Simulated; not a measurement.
## The gap of CsGeBr3 (R3m): a ladder of methods and an error budget

Aim: a best estimate of the quasiparticle gap of CsGeBr3 (R3m), with each correction and its cost laid out.

Method: density functionals, hybrids, G0W0, plane waves, PAW.

## (1) Set-up

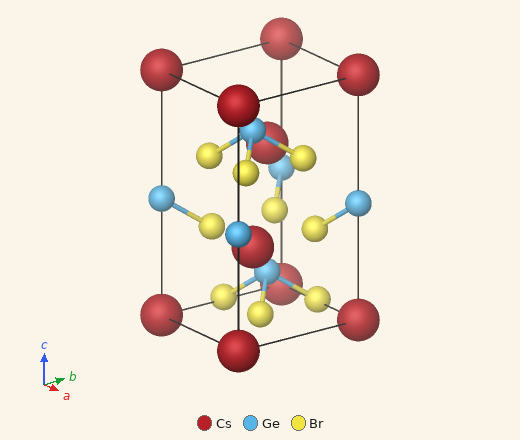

Start, viewed slightly off an axis; caesium red, germanium blue, bromine yellow. This picture shows the conventional cell, with its axes. Bonds to atoms that aren't drawn are left out. Some periodic images of atoms are drawn too.

Coordinates:

```cif
data_structure
_symmetry_space_group_name_H-M 'P 1'
_symmetry_Int_Tables_number 1
_cell_length_a 5.6682
_cell_length_b 5.6682
_cell_length_c 5.6682
_cell_angle_alpha 88.897
_cell_angle_beta 88.897
_cell_angle_gamma 88.897
_cell_volume 182.01
loop_
_atom_site_label
_atom_site_type_symbol
_atom_site_fract_x
_atom_site_fract_y
_atom_site_fract_z
_atom_site_occupancy
Cs1 Cs 0.00130 0.00130 0.00130 1
Ge2 Ge 0.47708 0.47708 0.47708 1
Br3 Br 0.02867 0.50547 0.50547 1
Br4 Br 0.50547 0.50547 0.02867 1
Br5 Br 0.50547 0.02867 0.50547 1
```

The cell and positions are those that the Materials Project relaxed with its own functionals (PBE, PBE+U or r2SCAN), kept fixed. At the settings of the band run the largest force is still 0.17 eV/Å. Spin-orbit coupling is left out unless a step names it. The default PAW set here is soft_2. Its files were made with PBE.

## (2) PBE bands

The cheap functional maps the bands first; the places of the edges decide which points the dearer methods must see.

This step: DFT, PBE, plane waves, PAW.

The input, input.yaml:

```yaml
crystal:
  lattice:
    - [3.9692828316, 2.2916665113, 3.3349688208]
    - [-3.9692828316, 2.2916665113, 3.3349688208]
    - [0.0, -4.5833330226, 3.3349688208]
  atoms:
    - { symbol: Cs, position: [0.00130404, 0.00130404, 0.00130404] }
    - { symbol: Ge, position: [0.47708291, 0.47708291, 0.47708291] }
    - { symbol: Br, position: [0.02866813, 0.50547246, 0.50547246] }
    - { symbol: Br, position: [0.50547246, 0.50547246, 0.02866813] }
    - { symbol: Br, position: [0.50547246, 0.02866813, 0.50547246] }
kpoints:
  mp_grid: { grid: [4, 4, 4] }
  band_path:
    path:
      - [[0.0, 0.0, 0.0], [0.5, 0.5, 0.5], [0.5185381912776, 0.4814618087224, 0.5]]
      - [[0.5000000000017, -0.481461808723, 0.4814618087213], [0.5000000000003, -8.921471206629e-13, 6.37240267667e-13], [0.0, 0.0, 0.0], [0.4907309043624, -0.4907309043624, 9.217444568505e-18]]
      - [[0.5092690956397, -2.832727177203e-13, 0.4907309043606], [0.5000000000009, -2.548597625659e-13, 0.4999999999994], [0.0, 0.0, 0.0]]
    npoints: 10
hamiltonian:
  xc: pbe
scf:
  occupations: { method: fermi_dirac, width: 0.02 }
  n_extra_bands: 5
output:
  forces: true
  stress: true
  eigenvalues: true
  write_density: true
  write_potential: true
  elf: true
  volumetric_format: npy
```

Run with:

```bash
> dft run input.yaml --threads 3 --pin off --max-ram 64512MiB --backend cuda --events-out ev --progress --plain --runs-dir out --devices 1 --max-vram 24GiB  # rebuilt from the run's record
```

Numbers of over 12 decimals in the logs are rounded to 6 here.

The program printed:

```text
scf.n_extra_bands = 5 over 22 filled bands (N_el = 44.0): the run solves 27 bands
GPUs: using 1 of 1 available (devices: 1).
Engine: dft, x86_64-unknown-linux-gnu
Pseudopotentials: kind: paw
Pseudopotential: Cs, paw, valence charge 9, recommended cutoff 420 eV (normal), Cs.paw
Pseudopotential: Ge, paw, valence charge 14, recommended cutoff 420 eV (normal), Ge.paw
Pseudopotential: Br, paw, valence charge 7, recommended cutoff 420 eV (normal), Br.paw
Functional definition: PBE
  parameter kappa = 0.804
  parameter beta = 0.066725
  exchange = pbe_x(kappa = kappa, mu = beta*pi^2/3)
  correlation = pbe_c(beta = beta)
device memory: the entry about to start is reckoned to put 1.5 GiB on a device that reports 76.8 GiB free (of which the cap on the GPU budget leaves the run 24.0 GiB)
GPU FFT provider: cuFFT
GPU libraries: cuBLAS 13.8.2, cuFFT 12.4.0, cuSOLVER 12.3.4
Crystal: 5 atoms, lattice volume = 182.015 Å³
Basis set: ecut = 420 eV, 3569 PW (Γ), exchange–correlation on 80×80×80 points (8 copies of the dense FFT grid, shifted against one another)
Bands: 27, of which v1, the nominal top of the filled ones, is band 22 counted from 1 (21 counted from 0)
Symmetry: 6 space group operations
Space group: R3m (ITA 160), of the structure as read, at distance tolerance 5.7e-5 Å
k-points: 13 of 64 (time reversal used)
Non-local potential: Cs, projectors of the file, l = 0: 3, l = 1: 2, l = 2: 2, l = 3: 2
Non-local potential: Ge, projectors of the file, l = 0: 2, l = 1: 2, l = 2: 3, l = 3: 1
Non-local potential: Br, projectors of the file, l = 0: 2, l = 1: 2, l = 2: 2
PAW form: soft (Blöchl's): semilocal exchange-correlation on the pseudo side does not see the compensation charge
PAW one-centre angular grid: Cs, 194 points (default); XC on 64 Gauss nodes
PAW one-centre angular grid: Ge, 590 points (default); XC on 64 Gauss nodes
PAW one-centre angular grid: Br, 110 points (default); XC on 64 Gauss nodes
Initial density: superposition of atomic densities (neutral atoms: chi_scale 0, normalization atom), corrected by the library's trained network
Initial wavefunctions: pseudopotential atomic-orbital guess
GPU buffer pool allocated for 64000 grid points (all kernels)
GPU transforms: local potential and band sums: pruned to the plane-wave sphere, on 40×40×40
Functional: x = pbe(κ = 0.804, μ = 0.219515), c = pbe(β = 0.066725)
SCF iter   1: F=—  HF=-18320.940757 eV  |F-HF|=—  |Δ(HF+E_count)|=         —  Δρ=1.07e-3  dr2=2.96e-3  ethr=1.77e-3  ⟨swp⟩=9.1  Hψ=1920  notcnv=0
preconditioner: auto → Resta (q_TF=auto, 2.153 Å⁻¹)  ε∞=3.3  [insulator: Δε(μ)=1.226 eV  Ē_g=10.362 eV  σ=0.020 eV  W_gap=1.00  n_scr=26 (ndim 8)  ℏωp=15.6 eV  f_vac=0.040  D(μ)=0.00/eV (n_scr^D=0)  ε∞_Penn≈3.3]
SCF iter   2: F=—  HF=-18320.941113 eV  |F-HF|=—  |Δ(HF+E_count)|=   3.56e-4  Δρ=5.04e-4  dr2=3.51e-4  ethr=6.74e-6  ⟨swp⟩=3.8  Hψ=1006  notcnv=0  defer=13
SCF iter   3: F=—  HF=-18320.941212 eV  |F-HF|=—  |Δ(HF+E_count)|=   9.90e-5  Δρ=1.58e-4  dr2=3.26e-5  ethr=7.98e-7  ⟨swp⟩=2.5  Hψ=585  notcnv=0  defer=13
SCF iter   4: F=—  HF=-18320.941216 eV  |F-HF|=—  |Δ(HF+E_count)|=   4.01e-6  Δρ=3.59e-5  dr2=2.52e-6  ethr=7.42e-8  ⟨swp⟩=2.0  Hψ=624  notcnv=0  defer=13
SCF iter   5: F=—  HF=-18320.941218 eV  |F-HF|=—  |Δ(HF+E_count)|=   1.98e-6  Δρ=1.43e-5  dr2=4.60e-7  ethr=5.72e-9  ⟨swp⟩=2.0  Hψ=618  notcnv=0  defer=13
SCF iter   6: F=-18320.941218 eV  HF=-18320.941218 eV  |F-HF|=3.09e-8  |Δ(HF+E_count)|=   3.67e-7  Δρ=3.45e-6  dr2=2.38e-8  ethr=2.27e-10  ⟨swp⟩=15.2  Hψ=3335  notcnv=0
SCF 1 converged in 6 iterations: F = -18320.941218 eV  dr2 = 2.38e-8
[...]
device memory: the entry about to start is reckoned to put 4.2 GiB on a device that reports 72.0 GiB free (of which the cap on the GPU budget leaves the run 24.0 GiB)
NSCF: frozen V_eff on 73 k-points, pencils in batches of 32, up to order 120
SCF converged after 6 iterations
Free energy (F): -18320.941218 eV
Harris-Foulkes:  -18320.941218 eV  (|F-HF|=3.09e-8)
Internal energy: -18320.941218 eV  (E = F + TS)
E sigma→0 (E₀):  -18320.941218 eV
Fermi energy:    4.626920 eV
--- Per-component energies (eV) ---
  E_band       = -321.967390
  E_kinetic    = 651.013092
  E_local      = -4109.472048  (includes V_loc(G=0)·N_el)
  E_nonlocal   = 654.228316
  E_hartree    = 1670.035511
  E_xc         = -1042.898186
  E_vxc        = -500.743628  (∫ρ·V_xc dr)
  E_paw        = -13820.436472  (= ΣΔE_a)
  E_vpaw       = -357.062856  (= ΣTr[D̂ρ^β])
  E_aug_tail   = 0.000284  (compensation charges beyond the density's cutoff)
  E_ewald      = -2323.411715
  E_smearing   = -0.000000  (= −TS)
  E_closure    = 0.000000  (closes the sum)
  Σ components = -18320.941218   (vs F -18320.941218, Δ=0.00e0)
--- Forces (eV/Å), atoms counted from 1 ---
  atom   1  Cs    -0.00000000     0.00000000    -0.00254220
  atom   2  Ge     0.00000000    -0.00000000     0.16995860
  atom   3  Br    -0.09123699    -0.05267570    -0.05579937
  atom   4  Br    -0.00000000     0.10535141    -0.05579937
  atom   5  Br     0.09123699    -0.05267570    -0.05579937
  max |Σ_I F_I| component: 1.83e-5 eV/Å
--- Stress (GPa, compression-positive) ---
        0.967873       0.000000       0.000000
        0.000000       0.967873       0.000000
        0.000000       0.000000       0.975134
  P = ⅓ Tr σ = 0.9703 GPa (9.703 kbar)
--- Band table (eV; the first three rows and the last of 13) ---
  k-point 0: bands = [... 18 lower, 1.6646, 1.7952, 1.7952, 1.8502, 7.0819, 7.9391, 7.9391, 8.1683, ... 1 higher]
  k-point 1: bands = [... 18 lower, 1.6043, 1.6057, 1.7252, 1.9649, 7.6248, 7.7559, 8.3704, 8.4190, ... 1 higher]
  k-point 2: bands = [... 18 lower, 1.5365, 1.5388, 1.6598, 2.4388, 6.1924, 8.5539, 8.6794, 8.9903, ... 1 higher]
  k-point 12: bands = [... 18 lower, 2.1484, 2.1484, 2.1643, 4.0210, 5.2329, 5.4342, 5.4342, 8.5895, ... 1 higher]
```

The job ended after 11 s (1 × NVIDIA H100 80GB HBM3 (shared by 3 runs) with 3 threads of AMD EPYC 7R13 (Zen 3), shared host; peak memory 1 GiB; 4.3 s of CPU time).

This step gave:

```yaml
pressure: 0.9703 GPa
filled_bands: 22
gap: 1.212 eV
valence_top_at: T
conduction_bottom_at: T
least_direct_gap: 1.212 eV
```

The gap is direct, at (0.500, 0.500, 0.500).

The electronic bands at the labelled points (eV, zero at the top of the highest nominally filled band):

```csv
point,band 19,band 20,band 21,band 22,band 23,band 24,band 25,band 26
Γ,-2.36,-2.23,-2.23,-2.17,3.06,3.92,3.92,4.15
T,-1.87,-1.87,-1.86,0.00,1.21,1.41,1.41,4.57
H2,-1.88,-1.88,-1.86,-0.02,1.22,1.42,1.44,4.57
jump to H0,-1.88,-1.88,-1.86,-0.02,1.22,1.42,1.44,4.57
L,-2.48,-2.48,-2.36,-1.58,2.17,4.53,4.66,4.97
Γ,-2.36,-2.23,-2.23,-2.17,3.06,3.92,3.92,4.15
S0,-2.58,-2.54,-1.88,-0.77,1.71,1.89,4.65,5.21
jump to S2,-2.58,-2.54,-1.88,-0.77,1.71,1.89,4.65,5.21
F,-2.58,-2.54,-1.88,-0.77,1.71,1.88,4.65,5.21
Γ,-2.36,-2.23,-2.23,-2.17,3.06,3.92,3.92,4.15
```

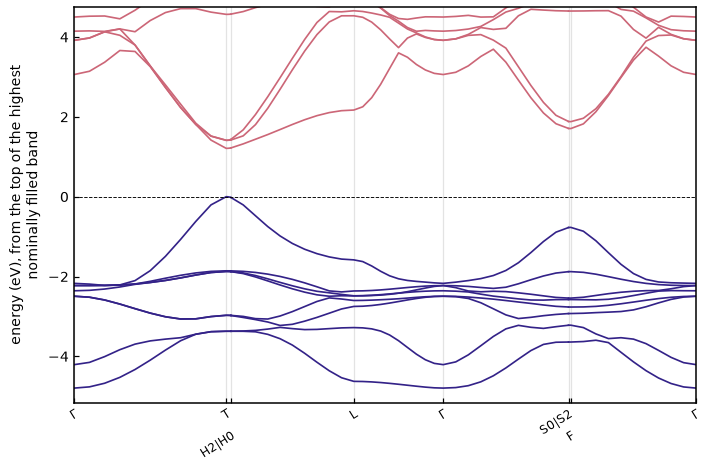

Electronic bands along the path; lines of filled and empty bands in two colours.

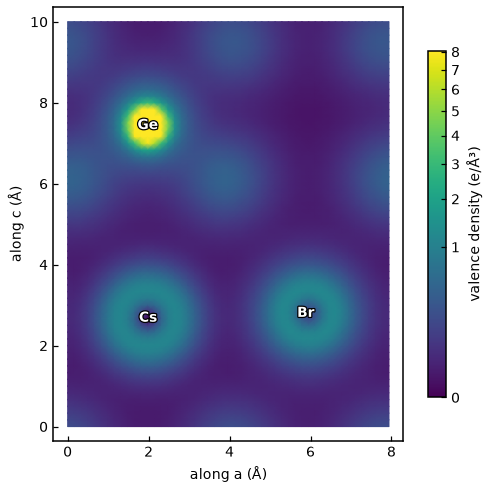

Valence density in the ac plane of the conventional cell at fractional y = 0.000, with atoms of Cs and Ge and Br within 0.2 Å of it. It is the smooth field of the valence electrons, not physical close to the nuclei. The map starts off the cell's origin, so that atoms lie inside it. The colour scale is stretched toward low values.

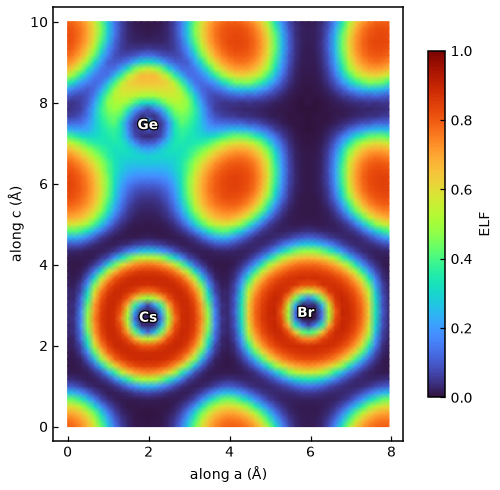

ELF in the ac plane of the conventional cell at fractional y = 0.000, with atoms of Cs and Ge and Br within 0.2 Å of it. It is the smooth field of the valence electrons, not physical close to the nuclei. The map starts off the cell's origin, so that atoms lie inside it.

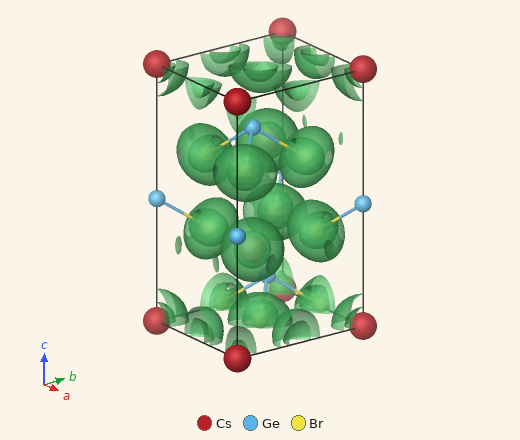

Surface of ELF = 0.82. Bonds to atoms that aren't drawn are left out.

## (3) LDA

A second semilocal functional shows how much of the gap hangs on that choice alone.

This step: DFT, LDA, plane waves, PAW.

input.yaml, the sections that differ from step 2:

```yaml
kpoints:
  mp_grid: { grid: [4, 4, 4] }
  band_path:
    path:
      - [0.0, 0.0, 0.0]
      - [0.5, 0.5, 0.5]
      - [0.5185381913, 0.4814618087, 0.5]
      - [0.5, -0.4814618087, 0.4814618087]
      - [0.5, 0.0, 0.0]
      - [0.4907309044, -0.4907309044, 0.0]
      - [0.5092690956, 0.0, 0.4907309044]
      - [0.5, 0.0, 0.5]
    npoints: 1
hamiltonian:
  xc: lda
scf:
  occupations: { method: fixed }
  n_extra_bands: 5
# crystal, output: as in step 2
```

The program printed:

```text
[...]
GPUs: using 1 of 1 available (devices: 1).
[...]
GPU FFT provider: cuFFT
GPU libraries: cuBLAS 13.8.2, cuFFT 12.4.0, cuSOLVER 12.3.4
Crystal: 5 atoms, lattice volume = 182.015 Å³
Basis set: ecut = 420 eV, 3569 PW (Γ)
Bands: 27, of which v1, the nominal top of the filled ones, is band 22 counted from 1 (21 counted from 0)
Symmetry: 6 space group operations
[...]
k-point 0: bands = [... 18 lower, 1.3770, 1.5098, 1.5098, 1.5595, 6.4005, 7.3775, 7.3775, 7.7062, ... 1 higher]
  k-point 1: bands = [... 18 lower, 1.3085, 1.3115, 1.4363, 1.6542, 7.0623, 7.2433, 7.8113, 7.8782, ... 1 higher]
  k-point 2: bands = [... 18 lower, 1.2379, 1.2417, 1.3672, 2.1013, 5.7708, 7.9755, 8.2310, 8.5192, ... 1 higher]
  k-point 12: bands = [... 18 lower, 1.8746, 1.8746, 1.8916, 3.6514, 4.7746, 4.9848, 4.9848, 7.9704, ... 1 higher]
[key lines of the parts left out:]
SCF converged after 7 iterations
Free energy (F): -17807.551939 eV
Fermi energy:    3.651433 eV
P = ⅓ Tr σ = -1.7744 GPa (-17.744 kbar)
```

The job ended after 3.3 s (1 × NVIDIA H100 80GB HBM3 (shared by 3 runs) with 3 threads; peak memory 0.94 GiB).

Numbers from this step:

| Property | Result |
| --- | --- |
| pressure | -1.774 GPa |
| gap | 1.123 eV |
| valence top at | T |
| conduction bottom at | T |
| least direct gap | 1.123 eV |

The gap stands −0.09 eV against PBE.

## (4) PBE+SOC

The many-body steps leave out spin-orbit coupling, so its effect is taken from a two-component run, with twice the bands.

This step: DFT, PBE with spin-orbit coupling, plane waves, PAW.

Edit input.yaml of step 3 so:

```diff
@@ -25,6 +25,9 @@
 hamiltonian:
-  xc: lda
+  xc: pbe
 scf:
-  occupations: { method: fixed }
-  n_extra_bands: 5
+  occupations: { method: fermi_dirac, width: 0.02 }
+  n_extra_bands: 10
+magnetization:
+  noncollinear: true
+  spin_orbit: true
 output:
@@ -33,5 +36 @@
   eigenvalues: true
-  write_density: true
-  write_potential: true
-  elf: true
-  volumetric_format: npy
```

The program printed:

```text
[...]
GPUs: using 1 of 1 available (devices: 1).
[...]
non-collinear run that drives no moment, with spin-orbit: no starting moment large enough to seed its density (crystal.atoms[].spin), no starting occupations that ask for one, no magnetisation constraint and no magnetic field, so the semilocal B_xc is pinned to zero
[...]
k-point 0: bands = [... 40 lower, 1.9656, 1.9656, 2.0001, 2.0001, 7.0813, 7.0813, 7.9357, 7.9357, ... 6 higher]
  k-point 1: bands = [... 40 lower, 1.7761, 1.8499, 1.9947, 2.1064, 7.6092, 7.6344, 7.7514, 7.7591, ... 6 higher]
  k-point 2: bands = [... 40 lower, 1.7478, 1.7478, 2.4691, 2.4691, 6.1935, 6.1935, 8.5471, 8.5471, ... 6 higher]
  k-point 12: bands = [... 40 lower, 2.2554, 2.2554, 4.0387, 4.0387, 5.2119, 5.2119, 5.4138, 5.4138, ... 6 higher]
[key lines of the parts left out:]
SCF converged after 8 iterations
Magnetization: |M| = 0.0000 μB,  M = (+0.0000, +0.0000, +0.0000) μB
Free energy (F): -18326.371849 eV
Fermi energy:    4.625289 eV
P = ⅓ Tr σ = 0.9779 GPa (9.779 kbar)
```

The job ended after 4.5 s (1 × NVIDIA H100 80GB HBM3 (shared by 3 runs) with 3 threads; peak memory 1.1 GiB; 5.5 s of CPU time).

Numbers from this step:

```yaml
pressure: 0.9779 GPa
gap: 1.173 eV
valence_top_at: T
conduction_bottom_at: T
least_direct_gap: 1.173 eV
```

The gap stands −0.04 eV against PBE.

## (5) r2SCAN

r2SCAN sits between gradient functionals and hybrids in what it does to gaps, at little more than semilocal cost.

This step: DFT, r2SCAN, plane waves, PAW.

Edit input.yaml of step 4 so:

```diff
@@ -25,9 +25,6 @@
 hamiltonian:
-  xc: pbe
+  xc: r2scan
 scf:
-  occupations: { method: fermi_dirac, width: 0.02 }
-  n_extra_bands: 10
-magnetization:
-  noncollinear: true
-  spin_orbit: true
+  occupations: { method: fixed }
+  n_extra_bands: 5
 output:
@@ -36 +33,5 @@
   eigenvalues: true
+  write_density: true
+  write_potential: true
+  elf: true
+  volumetric_format: npy
```

The program printed:

```text
[...]
GPUs: using 1 of 1 available (devices: 1).
[...]
GPU FFT provider: cuFFT
GPU libraries: cuBLAS 13.8.2, cuFFT 12.4.0, cuSOLVER 12.3.4
Crystal: 5 atoms, lattice volume = 182.015 Å³
Basis set: ecut = 500 eV, 4639 PW (Γ), exchange–correlation on 180×180×180 points (64 copies of the dense FFT grid, shifted against one another)
[...]
k-point 0: bands = [... 18 lower, 1.2579, 1.3914, 1.3914, 1.4637, 7.3574, 8.0566, 8.0566, 8.3229, ... 1 higher]
  k-point 1: bands = [... 18 lower, 1.2017, 1.2024, 1.3215, 1.6090, 7.7230, 8.0192, 8.5100, 8.5483, ... 1 higher]
  k-point 2: bands = [... 18 lower, 1.1308, 1.1377, 1.2558, 2.1375, 6.2344, 8.7417, 8.8726, 9.1191, ... 1 higher]
  k-point 12: bands = [... 18 lower, 1.7522, 1.7522, 1.7678, 3.8131, 5.3011, 5.4877, 5.4877, 8.9250, ... 1 higher]
[key lines of the parts left out:]
SCF converged after 6 iterations
Free energy (F): -18373.592927 eV
Fermi energy:    3.813063 eV
P = ⅓ Tr σ = 0.1233 GPa (1.233 kbar)
```

Elapsed: 5.7 s, on 1 × NVIDIA H100 80GB HBM3 (shared by 3 runs) with 3 threads; peak memory 1.2 GiB.

This step gave:

```
pressure             : 0.1233 GPa
gap                  : 1.488 eV
valence top at       : T
conduction bottom at : T
least direct gap     : 1.488 eV
```

The gap stands +0.28 eV against PBE.

## (6) HSE06

HSE06 mixes in a quarter of exact exchange at short range. Exchange couples all pairs of k points, which makes a full band path dear, so levels are read on the mesh and at chosen points.

This step: DFT, HSE06, plane waves, PAW.

Edit input.yaml of step 5 so:

```diff
@@ -25,3 +25,3 @@
 hamiltonian:
-  xc: r2scan
+  xc: hse06
 scf:
```

The program printed:

```text
[...]
P = ⅓ Tr σ = 0.4198 GPa (4.198 kbar)
--- Band table (eV; the first three rows and the last of 13) ---
  k-point 0: bands = [... 18 lower, 0.7824, 0.9581, 0.9581, 1.0309, 7.3940, 8.2450, 8.2450, 8.5435, ... 1 higher]
  k-point 1: bands = [... 18 lower, 0.7265, 0.7556, 0.8796, 1.2289, 8.0080, 8.1146, 8.6961, 8.7479, ... 1 higher]
  k-point 2: bands = [... 18 lower, 0.6622, 0.6728, 0.8066, 1.8504, 6.4910, 8.9326, 9.1386, 9.4122, ... 1 higher]
  k-point 12: bands = [... 18 lower, 1.3125, 1.3125, 1.3243, 3.6594, 5.4783, 5.6745, 5.6745, 8.9298, ... 1 higher]
[key lines of the parts left out:]
Free energy (F): -18332.392479 eV
Fermi energy:    3.659353 eV
```

Wall time 39 s (1 × NVIDIA H100 80GB HBM3 (shared by 3 runs) with 3 threads); peak memory 3.4 GiB; 70 s of CPU time.

This step gave:

```yaml
gap: 1.819 eV
valence_top_at: T
conduction_bottom_at: T
least_direct_gap: 1.819 eV
```

The gap stands +0.61 eV against PBE.

## (7) PBE0

PBE0 keeps its quarter of exact exchange at all distances, which suits crystals with ε∞ near 4 best.

This step: DFT, PBE0, plane waves, PAW.

Edit input.yaml of step 6 so:

```diff
@@ -25,3 +25,3 @@
 hamiltonian:
-  xc: hse06
+  xc: pbe0
 scf:
```

The program printed:

```text
[...]
GPUs: using 1 of 1 available (devices: 1).
[...]
GPU FFT provider: cuFFT
GPU libraries: cuBLAS 13.8.2, cuFFT 12.4.0, cuSOLVER 12.3.4
Crystal: 5 atoms, lattice volume = 182.015 Å³
Basis set: ecut = 420 eV, 3569 PW (Γ), exchange–correlation on 80×80×80 points (8 copies of the dense FFT grid, shifted against one another)
[...]
P = ⅓ Tr σ = 0.4005 GPa (4.005 kbar)
--- Band table (eV; the first three rows and the last of 13) ---
  k-point 0: bands = [... 18 lower, 0.3915, 0.5722, 0.5722, 0.6432, 7.7246, 8.5925, 8.5925, 8.9017, ... 1 higher]
  k-point 1: bands = [... 18 lower, 0.3330, 0.3666, 0.4913, 0.8466, 8.3569, 8.4686, 9.0461, 9.1018, ... 1 higher]
  k-point 2: bands = [... 18 lower, 0.2657, 0.2812, 0.4161, 1.4843, 6.8298, 9.2887, 9.5110, 9.7787, ... 1 higher]
  k-point 12: bands = [... 18 lower, 0.9318, 0.9318, 0.9436, 3.3345, 5.7951, 5.9969, 5.9969, 9.2774, ... 1 higher]
[key lines of the parts left out:]
Free energy (F): -18331.126241 eV
Fermi energy:    3.334518 eV
```

The job ended after 34 s (1 × NVIDIA H100 80GB HBM3 (shared by 3 runs) with 3 threads; peak memory 3.4 GiB).

Numbers from this step:

- gap: 2.461 eV
- valence top at: T
- conduction bottom at: T
- least direct gap: 2.461 eV

The gap stands +1.25 eV against PBE.

[end of part 1 of 3]

[Paths, hosts, dates, memory and timing lines, banners, echoed tables and standing remarks are left out of the program output.]

[Logs are printed without paths, hosts, clocks, repeated set-up lines and the standing remarks that a program may print on its own settings, such as how far it seeks lower states.]

[Runs of the session that timed out or met a known fault of the program may be left out.]

[Cells called generated may have been cut or substituted from an entry of the Crystallography Open Database or the Materials Project.]

[Hosts, paths, dates, database ids (printed as entryN), source tags and the programs' standing remarks are cut or masked in the printed files.]
